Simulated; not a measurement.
**GaSe (R3m): phonons and vibrational spectra**

Aim: the vibrations of GaSe (R3m), their spectra, and whether the structure is stable.

Calculated with an electronic-structure code; DFT PBEsol, scalar-relativistic, plane waves, PAW.

## 1. The structure

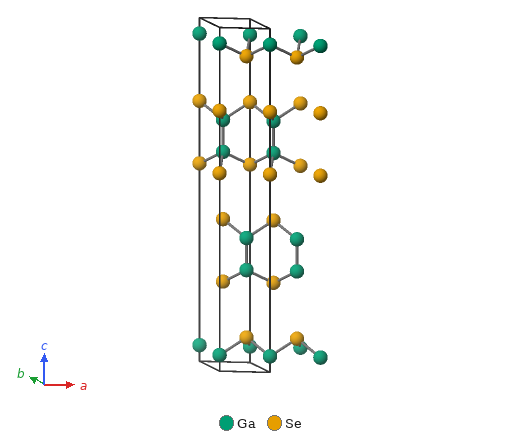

The cell as given, slightly off an axis (gallium teal, selenium orange). 2×1×1 cells are drawn. This picture shows the conventional cell, with its axes. Bonds to atoms that aren't drawn are left out. Some periodic images of atoms are drawn too.

## 2. Bringing the structure to rest

The cell and atoms are relaxed, since residual forces and stress would shift the frequencies.

File input.yaml:

```yaml
crystal:
  lattice:
    - [1.8870902652, 1.0895120726, 8.7046986292]
    - [-1.8870902652, 1.0895120726, 8.7046986292]
    - [0.0, -2.1790241452, 8.7046986292]
  atoms:
    - { symbol: Ga, position: [0.95318656, 0.95318656, 0.95318656] }
    - { symbol: Ga, position: [0.04646048, 0.04646048, 0.04646048] }
    - { symbol: Se, position: [0.24232763, 0.24232763, 0.24232763] }
    - { symbol: Se, position: [0.42402533, 0.42402533, 0.42402533] }
kpoints:
  mp_grid: { grid: [9, 9, 9] }
hamiltonian:
  xc: pbesol
scf:
  occupations: { method: gaussian, width: 0.02 }
output:
  forces: true
  stress: true
  eigenvalues: true
relax:
  adjacent_minimum: "off"
  f_tol: 0.005
  max_steps: 80
  cell: { stress_tol: 0.05 }
```

Started as:

```sh
$ dft run input.yaml --threads 4 --pin off --max-ram 14336MiB --backend cpu --events-out ev --progress --plain --runs-dir out
```

Numbers of over 12 decimals in the logs are rounded to 6 here.

What it wrote:

```text
basis.fft_grid_basis auto: the FFT boxes are laid along the combinations [[1, 0, -1], [0, 1, -1], [0, 0, 1]] of the cell's own vectors, 3.774, 3.774 and 8.973 Å long. The dense box has 27×27×60 points. Along the cell's own vectors, as sized, it would have 60×60×60, 4.94 times as many. Of the 6 symmetry operations that the crystal satisfies within crystal.symmetry.tolerance (time reversal apart; of a slab, those that  [...]
Engine: dft, aarch64-unknown-linux-gnu
Pseudopotentials: kind: paw
Pseudopotential: Ga, paw, valence charge 13, recommended cutoff 420 eV (normal), Ga.paw
Pseudopotential: Se, paw, valence charge 16, recommended cutoff 420 eV (normal), Se.paw
Functional definition: PBEsol
  exchange = pbesol_x
  correlation = pbesol_c
Crystal: 4 atoms, lattice volume = 107.382 Å³
Basis set: ecut = 420 eV, 2111 PW (Γ), FFT grids on a1−a3, a2−a3, a3, exchange–correlation on 54×54×120 points (8 copies of the dense FFT grid, shifted against one another)
Bands: 35, of which v1, the nominal top of the filled ones, is band 29 counted from 1 (28 counted from 0)
Symmetry: 6 space group operations
Space group: R3m (ITA 160), of the structure as read, at distance tolerance 4.8e-5 Å
k-points: 85 of 729 (time reversal used)
Non-local potential: Ga, projectors of the file, l = 0: 2, l = 1: 2, l = 2: 3, l = 3: 1
Non-local potential: Se, projectors of the file, l = 0: 2, l = 1: 2, l = 2: 3, l = 3: 1
PAW form: soft (Blöchl's): semilocal exchange-correlation on the pseudo side does not see the compensation charge
PAW frozen core: Ga, regenerated for the run's functional, and the local potential with it (the file was generated under x = pbe(κ = 0.804, μ = 0.219515), c = pbe(β = 0.066725))
PAW frozen core: Se, regenerated for the run's functional, and the local potential with it (the file was generated under x = pbe(κ = 0.804, μ = 0.219515), c = pbe(β = 0.066725))
PAW one-centre angular grid: Ga, 590 points (default); XC on 64 Gauss nodes
PAW one-centre angular grid: Se, 590 points (default); XC on 64 Gauss nodes
Initial density: superposition of atomic densities (neutral atoms: chi_scale 0, normalization atom), corrected by the library's trained network
Initial wavefunctions: pseudopotential atomic-orbital guess
Functional: x = pbesol(κ = 0.804, μ = 0.123457), c = pbesol(β = 0.046)
SCF iter   1: F=—  HF=-18337.033624 eV  |F-HF|=—  |Δ(HF+E_count)|=         —  Δρ=2.99e-3  dr2=1.28e-2  ethr=1.77e-3  ⟨swp⟩=6.2  Hψ=11456  notcnv=0
preconditioner: auto → Resta (q_TF=auto, 2.462 Å⁻¹)  ε∞=3.3  [insulator: Δε(μ)=1.294 eV  Ē_g=14.501 eV  σ=0.020 eV  W_gap=1.00  n_scr=30 (ndim 8)  ℏωp=22.1 eV  f_vac=0.184  D(μ)=0.00/eV (n_scr^D=0)  ε∞_Penn≈3.3]
SCF iter   2: F=—  HF=-18337.029614 eV  |F-HF|=—  |Δ(HF+E_count)|=   4.01e-3  Δρ=1.29e-3  dr2=1.77e-3  ethr=2.21e-5  ⟨swp⟩=3.0  Hψ=6415  notcnv=0  defer=96
SCF iter   3: F=—  HF=-18337.029577 eV  |F-HF|=—  |Δ(HF+E_count)|=   3.76e-5  Δρ=5.34e-4  dr2=3.46e-4  ethr=3.06e-6  ⟨swp⟩=1.9  Hψ=3021  notcnv=0  defer=96
SCF iter   4: F=—  HF=-18337.029638 eV  |F-HF|=—  |Δ(HF+E_count)|=   6.14e-5  Δρ=1.04e-4  dr2=1.16e-5  ethr=5.96e-7  ⟨swp⟩=2.0  Hψ=3644  notcnv=0  defer=96
SCF iter   5: F=—  HF=-18337.029659 eV  |F-HF|=—  |Δ(HF+E_count)|=   2.05e-5  Δρ=4.90e-5  dr2=2.82e-6  ethr=2.01e-8  ⟨swp⟩=2.0  Hψ=5344  notcnv=0  defer=96
SCF iter   6: F=—  HF=-18337.029656 eV  |F-HF|=—  |Δ(HF+E_count)|=   2.26e-6  Δρ=1.55e-5  dr2=2.34e-7  ethr=4.86e-9  ⟨swp⟩=2.0  Hψ=5344  notcnv=0  defer=96
SCF iter   7: F=-18337.029657 eV  HF=-18337.029657 eV  |F-HF|=4.30e-8  |Δ(HF+E_count)|=   2.30e-7  Δρ=4.96e-6  dr2=3.17e-8  ethr=1.72e-10  ⟨swp⟩=8.1  Hψ=12881  notcnv=0
SCF 1 converged in 7 iterations: F = -18337.029657 eV  dr2 = 3.17e-8
  greatest PAW one-centre occupation: 1.000 electrons in one spin orbital (limit 2), on the Se atom at site 2 (counted from 0), in its partial waves of l = 2
relax step   1: F+E_penalty+E_count = -18337.02965668 eV  Δ(F+E_penalty+E_count) = +0.000e0 eV  max|allowed force component| = 5.247e-2 eV/Å  Δτ_max = 0.0000 Å  P = -0.552 GPa  Ω = 107.382 Å³  (7 SCF iters, dr2 threshold 1.00e-7 eV, accepted)
Crystal: 4 atoms, lattice volume = 104.119 Å³
Basis set: ecut = 420 eV, 2057 PW (Γ), FFT grids on a1−a3, a2−a3, a3, exchange–correlation on 54×54×120 points (8 copies of the dense FFT grid, shifted against one another)
Initial density: handed on by an earlier stage of this run
Initial wavefunctions: those handed on with the density
iter 1 solved again at ethr=9.54e-5 eV; its pass at ethr=3.10e-3 eV (dr2=5.53e-2 eV) is discarded
SCF iter   1: F=—  HF=-18337.048343 eV  |F-HF|=—  |Δ(HF+E_count)|=         —  Δρ=4.53e-3  dr2=5.55e-2  ethr=9.54e-5  ⟨swp⟩=1.1  Hψ=14205  notcnv=0
preconditioner: auto → Resta (q_TF=auto, 2.475 Å⁻¹)  ε∞=3.4  [insulator: Δε(μ)=1.499 eV  Ē_g=14.612 eV  σ=0.020 eV  W_gap=1.00  n_scr=30 (ndim 8)  ℏωp=22.4 eV  f_vac=0.157  D(μ)=0.00/eV (n_scr^D=0)  ε∞_Penn≈3.4]
SCF iter   2: F=—  HF=-18337.036075 eV  |F-HF|=—  |Δ(HF+E_count)|=   1.23e-2  Δρ=1.89e-3  dr2=3.50e-3  ethr=9.54e-5  ⟨swp⟩=2.9  Hψ=4047  notcnv=0
SCF iter   3: F=—  HF=-18337.035072 eV  |F-HF|=—  |Δ(HF+E_count)|=   1.00e-3  Δρ=8.03e-4  dr2=7.26e-4  ethr=6.04e-6  ⟨swp⟩=2.6  Hψ=5571  notcnv=0
SCF iter   4: F=—  HF=-18337.035007 eV  |F-HF|=—  |Δ(HF+E_count)|=   6.51e-5  Δρ=2.85e-4  dr2=1.09e-4  ethr=1.25e-6  ⟨swp⟩=2.0  Hψ=5334  notcnv=0
SCF iter   5: F=—  HF=-18337.035015 eV  |F-HF|=—  |Δ(HF+E_count)|=   8.36e-6  Δρ=1.19e-4  dr2=2.29e-5  ethr=1.88e-7  ⟨swp⟩=2.0  Hψ=4590  notcnv=0
SCF iter   6: F=—  HF=-18337.035023 eV  |F-HF|=—  |Δ(HF+E_count)|=   7.84e-6  Δρ=3.75e-5  dr2=2.56e-6  ethr=3.94e-8  ⟨swp⟩=2.0  Hψ=4582  notcnv=0
SCF iter   7: F=—  HF=-18337.035026 eV  |F-HF|=—  |Δ(HF+E_count)|=   2.30e-6  Δρ=1.95e-5  dr2=5.63e-7  ethr=6.90e-10  ⟨swp⟩=6.5  Hψ=13588  notcnv=0
SCF iter   8: F=-18337.035027 eV  HF=-18337.035027 eV  |F-HF|=6.51e-8  |Δ(HF+E_count)|=   1.38e-6  Δρ=3.17e-6  dr2=1.46e-8  ethr=6.90e-10  ⟨swp⟩=5.5  Hψ=12485  notcnv=0
SCF 2 converged in 8 iterations: F = -18337.035027 eV  dr2 = 1.46e-8
relax step   2: F+E_penalty+E_count = -18337.03502707 eV  Δ(F+E_penalty+E_count) = -5.370e-3 eV  max|allowed force component| = 1.037e-1 eV/Å  Δτ_max = 0.0570 Å  P = -0.176 GPa  Ω = 104.119 Å³  energy of the carried Pulay correction = +5.142e-4 eV  (8 SCF iters, dr2 threshold 4.00e-7 eV, accepted)
Crystal: 4 atoms, lattice volume = 104.065 Å³
iter 1 solved again at ethr=1.14e-6 eV; its pass at ethr=3.10e-3 eV (dr2=6.61e-4 eV) is discarded
SCF iter   1: F=—  HF=-18337.038336 eV  |F-HF|=—  |Δ(HF+E_count)|=         —  Δρ=9.38e-4  dr2=6.69e-4  ethr=1.14e-6  ⟨swp⟩=2.0  Hψ=13781  notcnv=0
preconditioner: auto → Resta (q_TF=auto, 2.475 Å⁻¹)  ε∞=3.4  [insulator: Δε(μ)=1.449 eV  Ē_g=14.573 eV  σ=0.020 eV  W_gap=1.00  n_scr=30 (ndim 8)  ℏωp=22.4 eV  f_vac=0.159  D(μ)=0.00/eV (n_scr^D=0)  ε∞_Penn≈3.4]
SCF iter   2: F=—  HF=-18337.038184 eV  |F-HF|=—  |Δ(HF+E_count)|=   1.53e-4  Δρ=4.56e-4  dr2=1.15e-4  ethr=1.14e-6  ⟨swp⟩=2.0  Hψ=3348  notcnv=0
SCF iter   3: F=—  HF=-18337.038160 eV  |F-HF|=—  |Δ(HF+E_count)|=   2.35e-5  Δρ=1.15e-4  dr2=1.60e-5  ethr=1.98e-7  ⟨swp⟩=2.0  Hψ=3524  notcnv=0
SCF iter   4: F=—  HF=-18337.038157 eV  |F-HF|=—  |Δ(HF+E_count)|=   3.34e-6  Δρ=2.72e-5  dr2=1.23e-6  ethr=2.75e-8  ⟨swp⟩=2.0  Hψ=5440  notcnv=0
SCF iter   5: F=-18337.038156 eV  HF=-18337.038156 eV  |F-HF|=1.31e-7  |Δ(HF+E_count)|=   4.76e-7  Δρ=1.55e-5  dr2=2.58e-7  ethr=6.90e-10  ⟨swp⟩=5.5  Hψ=12664  notcnv=0
SCF 3 converged in 5 iterations: F = -18337.038156 eV  dr2 = 2.58e-7
relax step   3: F+E_penalty+E_count = -18337.03815625 eV  Δ(F+E_penalty+E_count) = -3.129e-3 eV  max|allowed force component| = 8.436e-3 eV/Å  Δτ_max = 0.0067 Å  P = -0.065 GPa  Ω = 104.065 Å³  energy of the carried Pulay correction = +5.228e-4 eV  (5 SCF iters, dr2 threshold 4.00e-7 eV, accepted)
[...]
relax step   4: F+E_penalty+E_count = -18337.04075467 eV  Δ(F+E_penalty+E_count) = -2.598e-3 eV  max|allowed force component| = 3.785e-2 eV/Å  Δτ_max = 0.0269 Å  P = +0.019 GPa  Ω = 102.811 Å³  energy of the carried Pulay correction = +7.248e-4 eV  (7 SCF iters, dr2 threshold 2.18e-7 eV, accepted)
[...]
relax step   5: F+E_penalty+E_count = -18337.04318861 eV  Δ(F+E_penalty+E_count) = -2.434e-3 eV  max|allowed force component| = 8.949e-2 eV/Å  Δτ_max = 0.1112 Å  P = +0.372 GPa  Ω = 98.043 Å³  energy of the carried Pulay correction = +1.515e-3 eV  (8 SCF iters, dr2 threshold 8.96e-8 eV, accepted)
[...]
relax step   6: F+E_penalty+E_count = -18337.04441743 eV  Δ(F+E_penalty+E_count) = -1.229e-3 eV  max|allowed force component| = 3.584e-2 eV/Å  Δτ_max = 0.0485 Å  P = -0.035 GPa  Ω = 100.477 Å³  energy of the carried Pulay correction = +1.107e-3 eV  (7 SCF iters, dr2 threshold 4.00e-7 eV, accepted)
[...]
relax step   7: F+E_penalty+E_count = -18337.04505888 eV  Δ(F+E_penalty+E_count) = -6.415e-4 eV  max|allowed force component| = 3.197e-3 eV/Å  Δτ_max = 0.0206 Å  P = -0.004 GPa  Ω = 99.642 Å³  energy of the carried Pulay correction = +1.246e-3 eV  (7 SCF iters, dr2 threshold 8.03e-8 eV, accepted)
[...]
relax step   8: F+E_penalty+E_count = -18337.04515082 eV  Δ(F+E_penalty+E_count) = -9.194e-5 eV  max|allowed force component| = 1.087e-3 eV/Å  Δτ_max = 0.0089 Å  P = +0.004 GPa  Ω = 99.309 Å³  energy of the carried Pulay correction = +1.302e-3 eV  (9 SCF iters, accepted)
Initial wavefunctions: pseudopotential atomic-orbital guess (no wavefunctions were taken with the density)
iter 1 solved again at ethr=2.12e-7 eV; its pass at ethr=3.10e-3 eV (dr2=1.23e-4 eV) is discarded
SCF iter   1: F=—  HF=-18337.043948 eV  |F-HF|=—  |Δ(HF+E_count)|=         —  Δρ=8.04e-5  dr2=1.75e-6  ethr=2.12e-7  ⟨swp⟩=3.0  Hψ=18685  notcnv=0
preconditioner: auto → Resta (q_TF=auto, 2.494 Å⁻¹)  ε∞=3.5  [insulator: Δε(μ)=1.146 eV  Ē_g=14.590 eV  σ=0.020 eV  W_gap=1.00  n_scr=30 (ndim 8)  ℏωp=23.0 eV  f_vac=0.111  D(μ)=0.00/eV (n_scr^D=0)  ε∞_Penn≈3.5]
SCF iter   2: F=—  HF=-18337.043944 eV  |F-HF|=—  |Δ(HF+E_count)|=   4.04e-6  Δρ=6.92e-5  dr2=1.97e-6  ethr=3.01e-9  ⟨swp⟩=2.0  Hψ=5355  notcnv=0
SCF iter   3: F=—  HF=-18337.043944 eV  |F-HF|=—  |Δ(HF+E_count)|=   2.37e-7  Δρ=1.32e-5  dr2=6.86e-8  ethr=3.01e-9  ⟨swp⟩=2.0  Hψ=4441  notcnv=0
SCF iter   4: F=—  HF=-18337.043944 eV  |F-HF|=—  |Δ(HF+E_count)|=   1.63e-7  Δρ=2.81e-6  dr2=8.42e-9  ethr=1.18e-10  ⟨swp⟩=2.0  Hψ=4590  notcnv=0
SCF iter   5: F=—  HF=-18337.043944 eV  |F-HF|=—  |Δ(HF+E_count)|=  9.50e-10  Δρ=1.21e-6  dr2=5.79e-10  ethr=1.45e-11  ⟨swp⟩=2.0  Hψ=5440  notcnv=0
SCF iter   6: F=-18337.043944 eV  HF=-18337.043944 eV  |F-HF|=3.64e-12  |Δ(HF+E_count)|=   2.61e-9  Δρ=2.78e-7  dr2=3.56e-11  ethr=1.00e-12  ⟨swp⟩=3.4  Hψ=12958  notcnv=0
SCF 9 converged in 6 iterations: F = -18337.043944 eV  dr2 = 3.56e-11
relax step   9: F+E_penalty+E_count = -18337.04394429 eV  Δ(F+E_penalty+E_count) = +1.207e-3 eV  max|allowed force component| = 9.224e-4 eV/Å  Δτ_max = 0.0000 Å  P = +0.002 GPa  Ω = 99.309 Å³  stress off target by 6.66e-3 GPa  SCF on the basis re-selected at this cell (its energy is not comparable with the rows above)  (6 SCF iters)
basis re-selected at this cell: Δ(F+E_penalty+E_count) = +1.207e-3 eV, ΔP = -0.002 GPa vs the last step (what re-selecting the basis moved, of the pressure what is left beyond the Pulay correction that the steps carried, after the strain that the cell walked since its last selection, with what the two solves' SCF thresholds leave and, on support functions, any second-order correction that the steps lacked; it is no m [...]
SCF converged after 6 iterations
Free energy (F): -18337.043944 eV
Harris-Foulkes:  -18337.043944 eV  (|F-HF|=3.64e-12)
Internal energy: -18337.043944 eV  (E = F + TS)
E sigma→0 (E₀):  -18337.043944 eV
Fermi energy:    7.461915 eV
--- Per-component energies (eV) ---
  E_band       = -949.774319
  E_kinetic    = 468.253444
  E_local      = -9608.285876  (includes V_loc(G=0)·N_el)
  E_nonlocal   = -333.874658
  E_hartree    = 4610.927907
  E_xc         = -343.446248
  E_vxc        = -311.973785  (∫ρ·V_xc dr)
  E_paw        = -7633.983837  (= ΣΔE_a)
  E_vpaw       = -385.748017  (= ΣTr[D̂ρ^β])
  E_aug_tail   = -0.001395  (compensation charges beyond the density's cutoff)
  E_ewald      = -5500.376138
  E_core_change = 3.742857  (= ΣΔE_core)
  E_smearing   = -0.000000  (= −TS)
  E_closure    = -0.000000  (closes the sum)
  Σ components = -18337.043944   (vs F -18337.043944, Δ=0.00e0)
--- Forces (eV/Å), atoms counted from 1 ---
  atom   1  Ga    -0.00000000    -0.00000000    -0.00018762
  atom   2  Ga     0.00000000    -0.00000000    -0.00002087
  atom   3  Se     0.00000000     0.00000000     0.00092240
  atom   4  Se     0.00000000     0.00000000    -0.00071388
  max |Σ_I F_I| component: 3.66e-8 eV/Å
--- Stress (GPa, compression-positive) ---
        0.005804       0.000000       0.000000
        0.000000       0.005804      -0.000000
        0.000000      -0.000000      -0.006656
  P = ⅓ Tr σ = 0.0017 GPa (0.017 kbar)
--- Band table (eV; the first three rows and the last of 85) ---
  k-point 0: bands = [... 25 lower, 5.7456, 5.7456, 5.7983, 5.7983, 8.8630, 9.2651, 11.0762, 11.0762, ... 2 higher]
  k-point 1: bands = [... 25 lower, 5.1517, 5.5324, 5.6117, 5.8334, 9.4262, 9.8532, 10.6557, 11.3068, ... 2 higher]
  k-point 2: bands = [... 25 lower, 4.5811, 5.0847, 5.1910, 5.9109, 9.0793, 9.5589, 11.3560, 11.6804, ... 2 higher]
  k-point 84: bands = [... 25 lower, 4.8689, 5.4586, 5.6926, 6.8596, 8.8642, 9.8394, 10.7618, 11.2508, ... 2 higher]
--- Relaxed structure (8 steps of the walk, 8 accepted, 1 SCFs on fresh bases) ---
  F+E_penalty+E_count = -18337.04394429 eV   max|allowed force component| = 9.224e-4 eV/Å   (the final SCF, on the basis selected at the relaxed cell)
  cell:  # Å, volume = 99.3094 Å³
    - [1.873572, 1.081707, 8.166932]
    - [-1.873572, 1.081707, 8.166932]
    - [0, -2.163415, 8.166932]
  atoms:
    - { symbol: Ga, position: [0.950192, 0.950192, 0.950192] }
    - { symbol: Ga, position: [0.049463, 0.049463, 0.049463] }
    - { symbol: Se, position: [0.235712, 0.235712, 0.235712] }
    - { symbol: Se, position: [0.430633, 0.430633, 0.430633] }
```

Elapsed: 77 s, on 4 threads of Arm Neoverse V1, shared host; peak memory 0.59 GiB.

The steps of the relaxation:

| step | energy less that of the first step (eV) | largest force component (eV/Å) | pressure (GPa) | volume (Å³) |
| --- | --- | --- | --- | --- |
| 1 | 0.0000 | 0.0525 | -0.55 | 107.38 |
| 2 | -0.0054 | 0.1037 | -0.18 | 104.12 |
| 3 | -0.0085 | 0.0084 | -0.06 | 104.06 |
| 4 | -0.0111 | 0.0379 | 0.02 | 102.81 |
| 5 | -0.0135 | 0.0895 | 0.37 | 98.04 |
| 6 | -0.0148 | 0.0358 | -0.03 | 100.48 |
| 7 | -0.0154 | 0.0032 | 0.00 | 99.64 |
| 8 | -0.0155 | 0.0011 | 0.00 | 99.31 |
| 9* | -0.0143 | 0.0009 | 0.00 | 99.31 |

Relaxation steps marked * repeat the geometry before them on a plane-wave basis chosen anew for their cell, so energy and pressure can jump there.

Forces are held to the 6 operations that the run works with; a distortion that breaks them can't arise in this run.

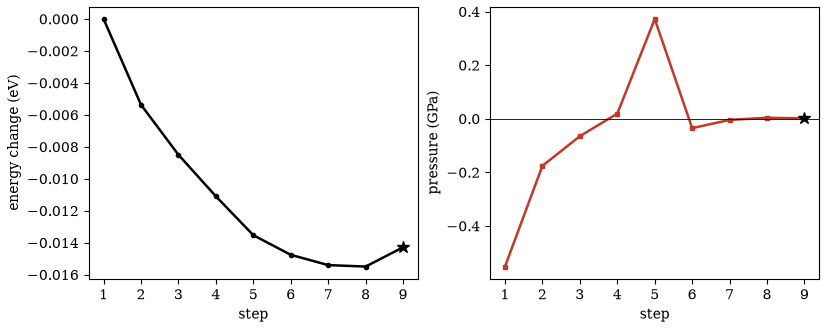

Energy and pressure along the relaxation. Stars mark steps on a basis chosen anew.

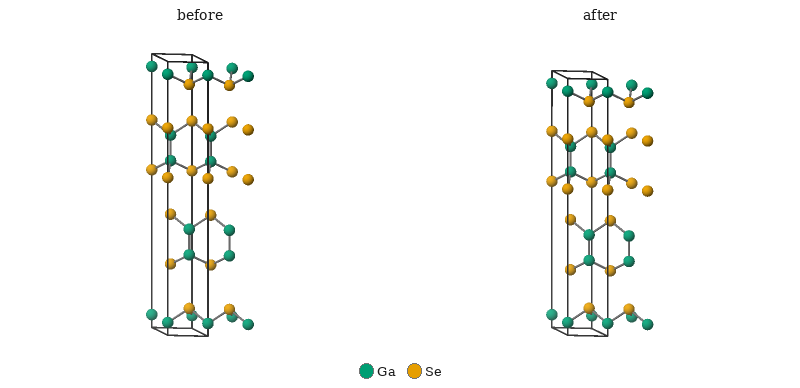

Before and after, at one scale. Bonds to atoms that aren't drawn are left out.

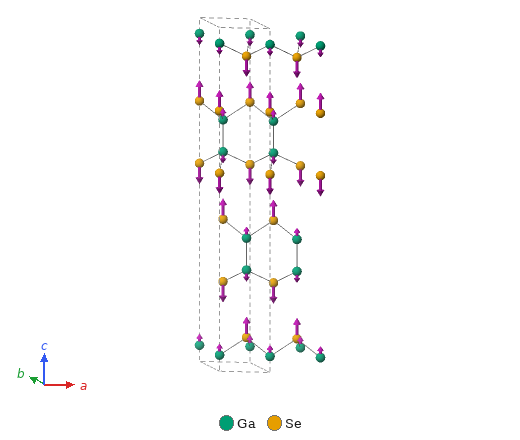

Displacements in the relaxation, exaggerated, measured against the changing cell; the longest in the cell stands for 0.16 Å. Bonds to atoms that aren't drawn are left out. 2×1×1 conventional cells are drawn. Some periodic images of atoms are drawn too.

```csv
"conventional cell, symmetrised",before,after,change
a (Å),3.774,3.747,-0.7 %
b (Å),3.774,3.747,-0.7 %
c (Å),26.114,24.501,-6.2 %
volume (Å³/atom),26.85,24.83,-7.5 %
```

The atoms that moved most (Å, as changes of fractional coordinates times the final cell):

```csv
atom,dx,dy,dz,length
Se3,0.000,0.000,-0.162,0.162
Se4,0.000,0.000,0.162,0.162
Ga2,0.000,0.000,0.074,0.074
Ga1,0.000,0.000,-0.073,0.073
```

Final coordinates:

```xyz
4
Lattice="1.8736 1.0817 8.1669 -1.8736 1.0817 8.1669 0.0000 -2.1634 8.1669" Properties=species:S:1:pos:R:3 pbc="T T T"
Ga    0.0000    0.0000   23.2805
Ga    0.0000    0.0000    1.2119
Se    0.0000    0.0000    5.7751
Se    0.0000    0.0000   10.5509
```

This step gave:

```yaml
pressure: 0.001651 GPa
gap_on_the_k_mesh: 1.146 eV
volume_per_atom: 24.83 Å³
direct_gap_on_mesh: 1.146 eV
```

In this step the volume went from 26.85 to 24.83 Å³/atom.

## 3. Relaxing to small forces for the phonons

Phonons need a cell at rest on their own settings, so the relaxation is repeated with tight tolerances on forces and stress on the k mesh and occupations of the first response run.

File input.yaml:

```yaml
crystal:
  lattice:
    - [1.8735719927, 1.0817072943, 8.1669317036]
    - [-1.8735719927, 1.0817072943, 8.1669317036]
    - [0.0, -2.1634145887, 8.1669317036]
  atoms:
    - { symbol: Ga, position: [0.9501916188, 0.9501916188, 0.9501916188] }
    - { symbol: Ga, position: [0.0494629986, 0.0494629986, 0.0494629986] }
    - { symbol: Se, position: [0.2357120502, 0.2357120502, 0.2357120502] }
    - { symbol: Se, position: [0.4306333324, 0.4306333324, 0.4306333324] }
kpoints:
  mp_grid: { grid: [9, 9, 9] }
hamiltonian:
  xc: pbesol
scf:
  occupations: { method: fixed }
output:
  forces: true
  stress: true
  eigenvalues: true
relax:
  adjacent_minimum: "off"
  f_tol: 0.001
  max_steps: 60
  cell: { stress_tol: 0.01 }
```

What it wrote:

```text
[...]
Crystal: 4 atoms, lattice volume = 99.309 Å³
Basis set: ecut = 420 eV, 1941 PW (Γ), FFT grids on a1−a3, a2−a3, a3, exchange–correlation on 54×54×120 points (8 copies of the dense FFT grid, shifted against one another)
Bands: 35, of which v1, the nominal top of the filled ones, is band 29 counted from 1 (28 counted from 0)
Symmetry: 6 space group operations
[...]
cell:  # Å, volume = 99.3094 Å³
    - [1.873572, 1.081707, 8.166932]
    - [-1.873572, 1.081707, 8.166932]
    - [0.0, -2.163415, 8.166932]
  atoms:
    - { symbol: Ga, position: [0.950192, 0.950192, 0.950192] }
    - { symbol: Ga, position: [0.049463, 0.049463, 0.049463] }
    - { symbol: Se, position: [0.235712, 0.235712, 0.2357120502] }
    - { symbol: Se, position: [0.4306333324, 0.4306333324, 0.430633] }
[key lines of the parts left out:]
SCF converged after 7 iterations
Free energy (F): -18337.043944 eV
Fermi energy:    6.889104 eV
P = ⅓ Tr σ = 0.0016 GPa (0.016 kbar)
```

Elapsed: 16 s, on 4 threads; peak memory 0.55 GiB.

[end of part 1 of 2]

[Logs are printed without paths, hosts, clocks, repeated set-up lines and the standing remarks that a program may print on its own settings, such as how far it seeks lower states.]

[Hosts, paths, dates, database ids (printed as entryN), source tags and the programs' standing remarks are cut or masked in the printed files.]
